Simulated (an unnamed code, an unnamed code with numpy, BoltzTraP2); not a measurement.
# Band extrema and thermoelectric coefficients of BeSe, part 2 of 2

How do electrons and holes move in BeSe? Find the band edges, their curvature and the transport coefficients against doping.

unnamed code; DFT LDA, scalar-relativistic, plane waves, PAW.

So far, gap on the ground-state mesh (eV): step 2 (a first look on a coarse mesh) 2.38; step 3 (relaxing cell and atoms, k-mesh 10×10×10, smearing width 0.02 eV) 2.40. The relaxed cell has a = 5.081 Å (conventional setting).

The database entry behind the starting cell differs from later determinations by our own check (about 1.3 % short), so it need not match the best structure at ambient conditions.

## (6) Curvature at the band edges

Central differences along 13 directions give the curvature at each extremum. Two step lengths are used, which the caption names.

File input.yaml:

```yaml
crystal:
  lattice:
    - [0.0, 2.5407322963, 2.5407322963]
    - [2.5407322963, 0.0, 2.5407322963]
    - [2.5407322963, 2.5407322963, 0.0]
  atoms:
    - { symbol: Be, position: [0.0, 0.0, 0.0] }
    - { symbol: Se, position: [0.75, 0.75, 0.75] }
kpoints:
  mp_grid: { grid: [10, 10, 10] }
hamiltonian:
  xc: lda
scf:
  occupations: { method: gaussian, width: 0.01 }
  n_extra_bands: 8
output:
  eigenvalues: true
  eigenstates:
    kpoints:
      - [0.0, -0.5, -0.5]
      - [0.0, -0.496765039, -0.496765039]
      - [0.003234961, -0.5, -0.496765039]
      - [0.003234961, -0.496765039, -0.5]
      - [0.002287463, -0.497712537, -0.495425075]
      - [-0.002287463, -0.497712537, -0.5]
      - [0.002287463, -0.495425075, -0.497712537]
      - [-0.002287463, -0.5, -0.497712537]
      [... 98 more points cut here ...]
checkpoint:
  read: start.run
  write: ck
  compress: false
  write_wavefunctions: false
  write_every: 100000
```

Launch:

```bash
> dft run input.yaml --threads 2 --pin off --max-ram 5120MiB --backend cpu --events-out ev --progress --plain --runs-dir out
```

Numbers of over 12 decimals in the logs are rounded to 6 here.

Log:

```text
[...]
Crystal: 2 atoms, lattice volume = 32.802 Å³
Basis set: ecut = 420 eV, 645 PW (Γ)
Bands: 17, of which v1, the nominal top of the filled ones, is band 9 counted from 1 (8 counted from 0)
Symmetry: 24 space group operations
[...]
k-points: 47 of 1000 (time reversal used)
[...]
SCF iter   2: F=-5473.136450 eV  HF=-5473.136450 eV  |F-HF|=2.55e-11  |Δ(HF+E_count)|=   2.19e-8  Δρ=1.04e-7  dr2=2.28e-12  ethr=1.00e-12  ⟨swp⟩=4.1  Hψ=2358  notcnv=0
SCF 1 converged in 2 iterations: F = -5473.136450 eV  dr2 = 2.28e-12
[...]
SCF converged after 2 iterations
Free energy (F): -5473.136450 eV
[...]
Internal energy: -5473.136450 eV  (E = F + TS)
E sigma→0 (E₀):  -5473.136450 eV
Fermi energy:    8.417992 eV
[...]
--- Band table (eV; the first three rows and the last of 47) ---
  k-point 0: bands = [... 5 lower, -6.8630, 7.2169, 7.2169, 7.2169, 11.6514, 12.1687, 12.1687, 12.1687, ... 4 higher]
  k-point 1: bands = [... 5 lower, -6.7593, 6.2584, 7.0663, 7.0663, 11.7767, 12.4158, 12.4158, 13.0276, ... 4 higher]
  k-point 2: bands = [... 5 lower, -6.4652, 4.5230, 6.7310, 6.7310, 11.7455, 12.9101, 12.9101, 14.8174, ... 4 higher]
  k-point 46: bands = [... 5 lower, -4.9188, 2.5409, 3.3873, 3.7732, 12.4346, 13.7646, 15.2929, 16.2494, ... 4 higher]
```

Elapsed: 2.8 s, on 2 threads of Arm Neoverse V2, shared host; peak memory 0.29 GiB; 5.3 s of CPU time.

This step gave:

```
gap                             : 2.402 eV
least direct gap at the extrema : 4.434 eV
```

Principal masses from central differences at 0.008 and 0.03 1/Å; none where several bands meet, where no mass tensor could be fitted or where the gap at the point is too small for a parabola. Band extrema:

| band | point | k1 | k2 | k3 | valleys in the zone | degeneracy | E - E_VBM (eV) | direct gap there (eV) | m1 (m_e) | m2 (m_e) | m3 (m_e) | DOS mass of one valley (m_e) | conductivity mass (m_e) | non-parabolicity (1/eV) |
| --- | --- | --- | --- | --- | --- | --- | --- | --- | --- | --- | --- | --- | --- | --- |
| conduction | X | 0 | -0.5 | -0.5 | 3 | 1 | 2.402 | 5.199 | 0.258 | 0.258 | 0.833 | 0.381 | 0.335 | - |
| valence | Γ | 0 | 0 | 0 | 1 | 3 | 0 | 4.434 | - | - | - | - | - | - |

Cartesian directions of the cell. Directional masses, by row:

| band | point | branch from the edge | offset from the edge (eV) | m along 100 (m_e) | m along 010 (m_e) | m along 001 (m_e) | m along 110 (m_e) | m along 101 (m_e) | m along 011 (m_e) | m along 111 (m_e) |
| --- | --- | --- | --- | --- | --- | --- | --- | --- | --- | --- |
| conduction | X | 1 | 0 | 0.834 | 0.258 | 0.258 | 0.393 | 0.393 | 0.258 | 0.335 |
| valence | Γ | 1 | 0 | 0.447 | 0.447 | 0.447 | 3.56 | 3.56 | 3.56 | 1.07 |
| valence | Γ | 2 | 0 | 0.447 | 0.447 | 0.447 | 0.446 | 0.446 | 0.446 | 1.07 |
| valence | Γ | 3 | 0 | 0.242 | 0.242 | 0.242 | 0.163 | 0.163 | 0.163 | 0.147 |

Band alignment, in eV, zero at the valence-band maximum:

|  | energy (eV) |
| --- | --- |
| conduction X | 2.40 |
| valence Γ | 0.00 |
| valence Γ | 0.00 |
| valence Γ | 0.00 |

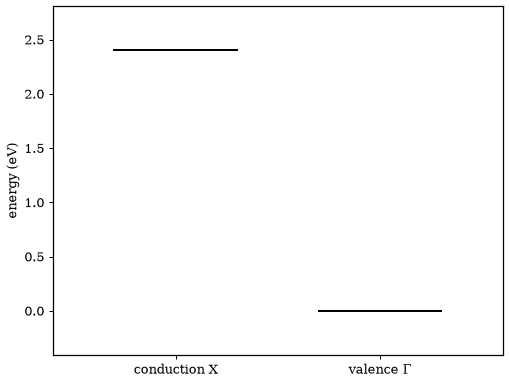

Band alignment.

The refined gap is 2.402 eV, within a few meV of the value on the ground-state mesh. The valence top is threefold here, which spin–orbit coupling would split.

## (7) Transport from the interpolated bands

Boltzmann transport with one relaxation time: doping only moves the chemical potential, and τ drops out of the Seebeck and Hall coefficients.

This step: DFT LDA, scalar-relativistic, plane waves, PAW (unnamed code with numpy post-processing).

This step gave:

- hole density-of-states mass at 300 K: 1.64 m_e, all valleys
- electron density-of-states mass at 300 K: 0.805 m_e, all valleys; rough where light
- gap used: 2.402 eV

Rigid bands, constant relaxation time; rows that the mesh does not resolve are left out; x, y and z agree. Transport, by row, the first 40 of 48 rows:

| T (K) | doping (cm^-3, + holes) | mu - E_VBM (eV) | S x (uV/K) | sigma/tau x (1/(Ω m s)) | kappa_e/tau x (W/(m K s)) | S² sigma/tau x (W/(m K² s)) | R_H, B along z (cm³/C) | Lorenz number (1e-8 V²/K²) | conductivity mass (m_e) | minority/majority carriers | mean S with tau ~ 1/DOS (uV/K) |
| --- | --- | --- | --- | --- | --- | --- | --- | --- | --- | --- | --- |
| 300 | -1.00e21 | 2.817 | -25.4 | 6.87e19 | 4.97e14 | 4.44e10 | -0.00546 | 2.41 | 0.41 | 2.50e-49 | -11.3 |
| 300 | -3.00e20 | 2.596 | -54.8 | 2.28e19 | 1.58e14 | 6.83e10 | -0.0188 | 2.31 | 0.371 | 4.40e-45 | -32.6 |
| 300 | -1.00e20 | 2.493 | -102.8 | 7.93e18 | 5.12e13 | 8.38e10 | -0.0567 | 2.15 | 0.355 | 7.10e-43 | -70.7 |
| 300 | -3.00e19 | 2.43 | -181.6 | 2.44e18 | 1.45e13 | 8.05e10 | -0.19 | 1.98 | 0.346 | 2.60e-41 | -140.1 |
| 300 | -1.00e19 | 2.392 | -267.7 | 8.20e17 | 4.67e12 | 5.88e10 | -0.571 | 1.9 | 0.343 | 3.50e-40 | -222.4 |
| 300 | -3.00e18 | 2.357 | -368.3 | 2.47e17 | 1.38e12 | 3.35e10 | -1.9 | 1.86 | 0.342 | 4.40e-39 | -321.4 |
| 300 | -1.00e18 | 2.328 | -462.1 | 8.24e16 | 4.58e11 | 1.76e10 | -5.7 | 1.85 | 0.342 | 4.10e-38 | -414.7 |
| 300 | -1.00e17 | 2.268 | -660.1 | 8.24e15 | 4.57e10 | 3.59e9 | -57 | 1.85 | 0.342 | 4.20e-36 | -612.5 |
| 300 | 1.00e17 | 0.162 | 773.9 | 5.69e15 | 2.96e10 | 3.41e9 | 55.4 | 1.73 | 0.495 | 4.20e-36 | 715.9 |
| 300 | 1.00e18 | 0.1023 | 575.5 | 5.69e16 | 2.96e11 | 1.89e10 | 5.53 | 1.73 | 0.495 | 4.20e-38 | 517.9 |
| 300 | 3.00e18 | 0.0736 | 481.1 | 1.71e17 | 8.88e11 | 3.95e10 | 1.84 | 1.73 | 0.495 | 4.60e-39 | 424.1 |
| 300 | 1.00e19 | 0.0415 | 378.1 | 5.70e17 | 2.96e12 | 8.15e10 | 0.55 | 1.73 | 0.494 | 4.00e-40 | 323.3 |
| 300 | 3.00e19 | 0.0104 | 285.2 | 1.71e18 | 8.94e12 | 1.39e11 | 0.181 | 1.74 | 0.493 | 4.00e-41 | 236.4 |
| 300 | 1.00e20 | -0.03 | 186.6 | 5.71e18 | 3.07e13 | 1.99e11 | 0.0528 | 1.79 | 0.494 | 2.50e-42 | 151.5 |
| 300 | 3.00e20 | -0.0841 | 105.8 | 1.67e19 | 1.01e14 | 1.86e11 | 0.0168 | 2.03 | 0.507 | 1.00e-43 | 79.6 |
| 300 | 1.00e21 | -0.1971 | 51.1 | 5.08e19 | 3.54e14 | 1.33e11 | 0.00482 | 2.32 | 0.554 | 3.90e-46 | 31.2 |
| 600 | -1.00e21 | 2.811 | -50.9 | 6.81e19 | 9.54e14 | 1.77e11 | -0.00544 | 2.33 | 0.414 | 4.10e-25 | -24.5 |
| 600 | -3.00e20 | 2.584 | -102.3 | 2.24e19 | 2.86e14 | 2.35e11 | -0.0188 | 2.13 | 0.377 | 1.10e-22 | -66.9 |
| 600 | -1.00e20 | 2.469 | -172.9 | 7.74e18 | 9.19e13 | 2.31e11 | -0.0567 | 1.98 | 0.364 | 3.10e-21 | -129.5 |
| 600 | -3.00e19 | 2.384 | -266.1 | 2.36e18 | 2.68e13 | 1.67e11 | -0.189 | 1.89 | 0.358 | 5.30e-20 | -218.2 |
| 600 | -1.00e19 | 2.32 | -357.5 | 7.90e17 | 8.84e12 | 1.01e11 | -0.568 | 1.86 | 0.356 | 5.40e-19 | -308.1 |
| 600 | -3.00e18 | 2.256 | -460.1 | 2.38e17 | 2.64e12 | 5.03e10 | -1.9 | 1.85 | 0.356 | 6.30e-18 | -410.1 |
| 600 | -1.00e18 | 2.198 | -554.4 | 7.92e16 | 8.80e11 | 2.44e10 | -5.69 | 1.85 | 0.356 | 5.70e-17 | -504.2 |
| 600 | -1.00e17 | 2.079 | -752.7 | 7.92e15 | 8.79e10 | 4.49e9 | -56.9 | 1.85 | 0.356 | 5.80e-15 | -702.4 |
| 600 | 1.00e17 | 0.3833 | 854.8 | 5.47e15 | 5.62e10 | 4.00e9 | 51.5 | 1.71 | 0.515 | 5.80e-15 | 810.8 |
| 600 | 1.00e18 | 0.2642 | 656.4 | 5.47e16 | 5.63e11 | 2.36e10 | 5.15 | 1.71 | 0.515 | 5.80e-17 | 612.5 |
| 600 | 3.00e18 | 0.2072 | 561.8 | 1.64e17 | 1.69e12 | 5.18e10 | 1.71 | 1.72 | 0.515 | 6.40e-18 | 517.9 |
| 600 | 1.00e19 | 0.1442 | 458.3 | 5.46e17 | 5.64e12 | 1.15e11 | 0.514 | 1.72 | 0.516 | 5.70e-19 | 414.8 |
| 600 | 3.00e19 | 0.0855 | 364.3 | 1.64e18 | 1.70e13 | 2.17e11 | 0.171 | 1.73 | 0.517 | 6.00e-20 | 321.6 |
| 600 | 1.00e20 | 0.0163 | 262.8 | 5.42e18 | 5.77e13 | 3.74e11 | 0.0508 | 1.77 | 0.52 | 4.80e-21 | 222.6 |
| 600 | 3.00e20 | -0.0599 | 175.2 | 1.59e19 | 1.80e14 | 4.89e11 | 0.0166 | 1.89 | 0.53 | 3.60e-22 | 138.2 |
| 600 | 1.00e21 | -0.1865 | 96.4 | 5.00e19 | 6.34e14 | 4.64e11 | 0.00485 | 2.11 | 0.564 | 9.40e-24 | 65 |
| 900 | -1.00e21 | 2.8 | -75.6 | 6.73e19 | 1.36e15 | 3.85e11 | -0.0054 | 2.25 | 0.419 | 6.60e-17 | -39.4 |
| 900 | -3.00e20 | 2.563 | -141 | 2.19e19 | 4.00e14 | 4.36e11 | -0.0187 | 2.03 | 0.385 | 4.60e-15 | -97.4 |
| 900 | -1.00e20 | 2.43 | -220.8 | 7.53e18 | 1.30e14 | 3.67e11 | -0.0564 | 1.91 | 0.374 | 7.80e-14 | -172.1 |
| 900 | -3.00e19 | 2.318 | -318.6 | 2.29e18 | 3.83e13 | 2.32e11 | -0.188 | 1.86 | 0.37 | 1.10e-12 | -267.4 |
| 900 | -1.00e19 | 2.228 | -411.4 | 7.65e17 | 1.27e13 | 1.29e11 | -0.566 | 1.85 | 0.368 | 1.10e-11 | -359.4 |
| 900 | -3.00e18 | 2.132 | -514.5 | 2.30e17 | 3.81e12 | 6.08e10 | -1.89 | 1.84 | 0.368 | 1.20e-10 | -462.2 |
| 900 | -1.00e18 | 2.047 | -609 | 7.66e16 | 1.27e12 | 2.84e10 | -5.66 | 1.84 | 0.368 | 1.10e-9 | -556.6 |
| 900 | -1.00e17 | 1.868 | -807.4 | 7.66e15 | 1.27e11 | 5.00e9 | -56.6 | 1.84 | 0.368 | 1.10e-7 | -754.9 |

Mean of the diagonal. The Seebeck coefficient by p-type doping:

| p-type doping (cm^-3) | 300 K (μV/K) | 600 K (μV/K) | 900 K (μV/K) |
| --- | --- | --- | --- |
| 1.0e17 | 774 | 855 | 905 |
| 1.0e18 | 576 | 656 | 707 |
| 3.0e18 | 481 | 562 | 612 |
| 1.0e19 | 378 | 458 | 508 |
| 3.0e19 | 285 | 364 | 414 |
| 1.0e20 | 187 | 263 | 312 |
| 3.0e20 | 106 | 175 | 222 |
| 1.0e21 | 51.1 | 96.4 | 134 |

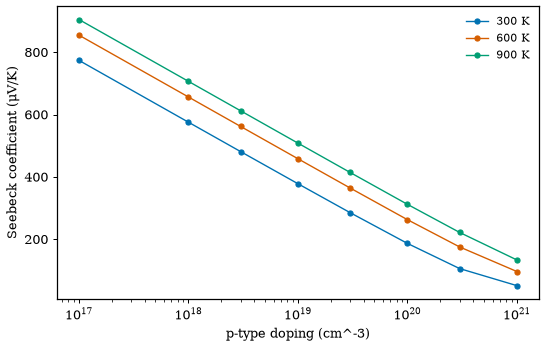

Seebeck coefficient against p-type doping.

Density of states against energy, zero at the valence-band maximum; read off at these points:

| energy (eV) | density of states (states/eV/cell) |
| --- | --- |
| -1.500 | 1.32 |
| -1.400 | 1.40 |
| -1.250 | 1.31 |
| -1.000 | 0.925 |
| -0.750 | 0.635 |
| -0.500 | 0.4 |
| -0.250 | 0.282 |
| 0.000 | 0.013 |
| 0.250 | 0 |
| 0.500 | 0 |
| 0.750 | 0 |
| 1.000 | 0 |
| 1.250 | 0 |
| 1.500 | 0 |
| 1.750 | 0 |
| 2.000 | 0 |
| 2.250 | 0 |
| 2.500 | 0.047 |
| 2.750 | 0.114 |
| 3.000 | 0.197 |
| 3.250 | 0.249 |
| 3.500 | 0.339 |
| 3.750 | 0.43 |

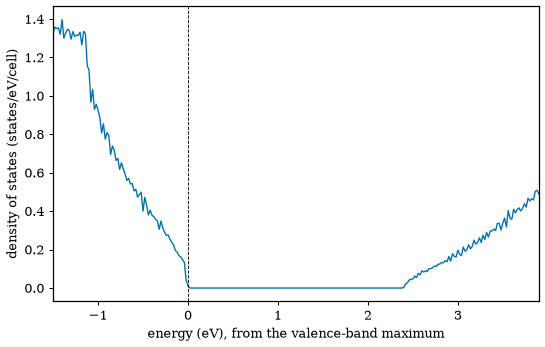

Density of states against energy.

Settings: bands on 22×22×22 points, 2036 star functions (5 a point), sums on 120×120×120; no shift of the gap.

The thermal density-of-states mass of electrons, 0.81 mₑ, agrees with 0.79 mₑ from the curvature and the valley count.

## (8) BoltzTraP2

BoltzTraP2 reads the same dense bands, as an independent check.

This step: DFT LDA, scalar-relativistic, plane waves, PAW; rigid bands, constant relaxation time (BoltzTraP2 26.3.1).

Launch:

```bash
> btp2 -vv -n 2 interpolate -m 10 -e -0.11 -E 0.11 boltztrap.boltztrap
> btp2 -vv -n 2 integrate interpolation.bt2 300:801:250
```

Log:

```text
[... loader messages cut ...]
INFO    │ successfully loaded a VASP calculation
INFO    │ Fermi energy: 0.309355
INFO    │ Number of independent second-order linear response tensors: 1
INFO    │ Nvalence (before BANDANA) = 18.0
INFO    │ BANDANA output
INFO    │ 6 0.046374 0.265217 True
INFO    │ 7 0.105146 0.265217 True
INFO    │ 8 0.137023 0.265217 True
INFO    │ 9 0.353493 0.486070 True
INFO    │ 10 0.417589 0.576848 True
INFO    │ Nvalence (after BANDANA chops off low and high lying bands) = 6.0
INFO    │ there are 328 irreducible k points in the input
INFO    │ 3280 irreducible k points have been requested
INFO    │ 48 unique rotations
INFO    │ 157440 total k points in the sphere
INFO    │ 3718 irreducible k points have been generated
INFO    │ the interpolation took 1.69 s
INFO    │ about to save the results to <dir>
INFO    │ saving the results took 0.183 s
INFO    │ successfully loaded a BT2 calculation
INFO    │ Fermi energy: 0.309355
INFO    │ sucessfully loaded interpolation.bt2
INFO    │ rebuilding the bands took 2.12 s
INFO    │ computing the DOS took 1.09 s
INFO    │ smoothing the DOS took 0.000658 s
INFO    │ Temperatures: [300. 550. 800.]
INFO    │ Fermi level from DFT: 0.309355
INFO    │ Refined Fermi level: 0.309315
INFO    │ Intrinsic chemical potential for each T: [0.30931483 0.30931483 0.30931483]
INFO    │ Chemical potentials: [0.06996046 0.07043537 0.07091028 ... 0.55389321 0.55436812 0.55484303]
INFO    │ computing the FD moments took 0.354 s
INFO    │ trace output file: interpolation.trace
INFO    │ conductivity/seebeck output file: interpolation.condtens
INFO    │ Hall coefficient output file: interpolation.halltens
INFO    │ JSON output file: interpolation.btj
```

The job ended after 8.9 s (2 threads; peak memory 0.89 GiB; 11 s of CPU time).

Resolved: 1.6 or more steps of the interpolation mesh to the thermal or Fermi wavevector, and some 400 points in the thermal shell; interpolated between the rows of .condtens and .halltens to the stated doping; x, y and z agree. Transport, by row:

| T (K) | doping (cm^-3, + holes) | mu - E_VBM (eV) | S x (uV/K) | sigma/tau x (1/(Ω m s)) | kappa_e/tau x (W/(m K s)) | R_H xyz, B along z (cm³/C) | resolved by the mesh |
| --- | --- | --- | --- | --- | --- | --- | --- |
| 300 | -1.00e21 | 2.817 | -26 | 6.87e19 | 4.94e14 | -0.00545 | yes |
| 300 | -3.00e20 | 2.595 | -53.7 | 2.28e19 | 1.57e14 | -0.0187 | yes |
| 300 | -1.00e20 | 2.492 | -104.4 | 7.92e18 | 5.14e13 | -0.0568 | no |
| 300 | -3.00e19 | 2.429 | -182 | 2.41e18 | 1.46e13 | -0.193 | no |
| 300 | -1.00e19 | 2.391 | -266.8 | 8.11e17 | 4.74e12 | -0.579 | yes |
| 300 | -1.00e18 | 2.327 | -460.1 | 8.18e16 | 4.68e11 | -5.76 | yes |
| 300 | 1.00e18 | 0.102 | 576.2 | 5.66e16 | 2.93e11 | 5.6 | yes |
| 300 | 1.00e19 | 0.0411 | 378.8 | 5.68e17 | 2.94e12 | 0.554 | yes |
| 300 | 3.00e19 | 0.0099 | 286 | 1.71e18 | 8.83e12 | 0.182 | yes |
| 300 | 1.00e20 | -0.0304 | 187 | 5.72e18 | 3.02e13 | 0.0523 | no |
| 300 | 3.00e20 | -0.0842 | 104.8 | 1.65e19 | 1.01e14 | 0.0167 | yes |
| 300 | 1.00e21 | -0.1973 | 52.7 | 5.07e19 | 3.51e14 | 0.00491 | yes |
| 550 | -1.00e21 | 2.812 | -46.9 | 6.81e19 | 8.82e14 | -0.00545 | yes |
| 550 | -3.00e20 | 2.586 | -94.3 | 2.25e19 | 2.66e14 | -0.0188 | yes |
| 550 | -1.00e20 | 2.473 | -163.6 | 7.78e18 | 8.48e13 | -0.0566 | yes |
| 550 | -3.00e19 | 2.392 | -255.6 | 2.36e18 | 2.48e13 | -0.19 | yes |
| 550 | -1.00e19 | 2.333 | -346.4 | 7.92e17 | 8.17e12 | -0.571 | yes |
| 550 | -1.00e18 | 2.22 | -542.9 | 7.94e16 | 8.13e11 | -5.72 | yes |
| 550 | 1.00e18 | 0.2353 | 646.1 | 5.49e16 | 5.14e11 | 5.19 | yes |
| 550 | 1.00e19 | 0.1252 | 448 | 5.48e17 | 5.17e12 | 0.518 | yes |
| 550 | 3.00e19 | 0.0711 | 354 | 1.64e18 | 1.56e13 | 0.172 | yes |
| 550 | 1.00e20 | 0.0069 | 252.7 | 5.44e18 | 5.32e13 | 0.051 | yes |
| 550 | 3.00e20 | -0.0652 | 165.8 | 1.59e19 | 1.68e14 | 0.0167 | yes |
| 550 | 1.00e21 | -0.189 | 90 | 5.00e19 | 5.89e14 | 0.00487 | yes |
| 800 | -1.00e21 | 2.804 | -67.7 | 6.75e19 | 1.23e15 | -0.00542 | yes |
| 800 | -3.00e20 | 2.571 | -128.5 | 2.21e19 | 3.63e14 | -0.0187 | yes |
| 800 | -1.00e20 | 2.443 | -206.4 | 7.60e18 | 1.17e14 | -0.0565 | yes |
| 800 | -3.00e19 | 2.341 | -303.2 | 2.31e18 | 3.44e13 | -0.189 | yes |
| 800 | -1.00e19 | 2.259 | -395.7 | 7.72e17 | 1.14e13 | -0.568 | yes |
| 800 | -1.00e18 | 2.098 | -593.1 | 7.73e16 | 1.13e12 | -5.68 | yes |
| 800 | 1.00e18 | 0.3836 | 692 | 5.28e16 | 7.29e11 | 5.06 | yes |
| 800 | 1.00e19 | 0.2241 | 493.9 | 5.27e17 | 7.33e12 | 0.506 | yes |
| 800 | 3.00e19 | 0.1467 | 399.7 | 1.58e18 | 2.21e13 | 0.168 | yes |
| 800 | 1.00e20 | 0.0577 | 297.8 | 5.23e18 | 7.44e13 | 0.0502 | yes |
| 800 | 3.00e20 | -0.035 | 208.3 | 1.54e19 | 2.29e14 | 0.0166 | yes |
| 800 | 1.00e21 | -0.1748 | 122.4 | 4.90e19 | 7.93e14 | 0.00488 | yes |

Where its mesh resolves the carriers it lies within 2 µV/K of the own sums, in the mean over directions.

## (9) Summary of results

| Quantity | Value |
| --- | --- |
| gap | 2.402 eV, indirect |
| valence-band maximum | Γ |
| conduction-band minimum | X |
| electron masses (mₑ) | 0.258, 0.258, 0.833 |
| electron valleys | 3 |
| hole masses along [100], from the top branch down (mₑ) | 0.447, 0.447, 0.242 |
| hole masses along [111], from the top branch down (mₑ) | 1.07, 1.07, 0.147 |
| Seebeck coefficient at 300 K, n-type 1e19 cm⁻³ (x, y, z) | -268, -268, -268 µV/K |
| Seebeck coefficient at 300 K, p-type 1e19 cm⁻³ (x, y, z) | 378, 378, 378 µV/K |

What this shows: BeSe has an indirect gap of 2.40 eV at this level, from Γ to X, with conductivity masses of 0.34 mₑ (from the curvature) for electrons and 0.49 mₑ (thermal average) for holes. The conduction valley is strongly anisotropic: its heaviest mass is 3.2 times its lightest. The valence top is 3-fold degenerate, so holes have several branches whose masses depend on direction. Spin–orbit coupling, left out here, would split a branch off, which lowers the hole density of states and the p-type Seebeck coefficient. At 1e20 cm⁻³ and 300 K the power factor over τ is larger for holes, by a factor of 2.4; equal relaxation times are assumed, which favours heavy bands. BoltzTraP2 and the finer own interpolation differ by 1 µV/K in the median over 9 shared points, 2 at most. Between 1e17 and 1e18 cm⁻³ the Seebeck coefficient of holes falls by 198 µV/K, the (k/e) ln 10 = 198 µV/K a decade of a non-degenerate gas. Semilocal functionals usually give gaps that are too small, and light masses that are too light along with them. Spin–orbit coupling is left out, which can shift and split bands of the heavier elements.

[Launcher and loader lines and one remark on files are left out of these logs.]

[Logs are printed without paths, hosts, clocks, repeated set-up lines and the standing remarks that a program may print on its own settings, such as how far it seeks lower states.]

[Hosts, paths, dates, database ids (printed as entryN), source tags and the programs' standing remarks are cut or masked in the printed files.]
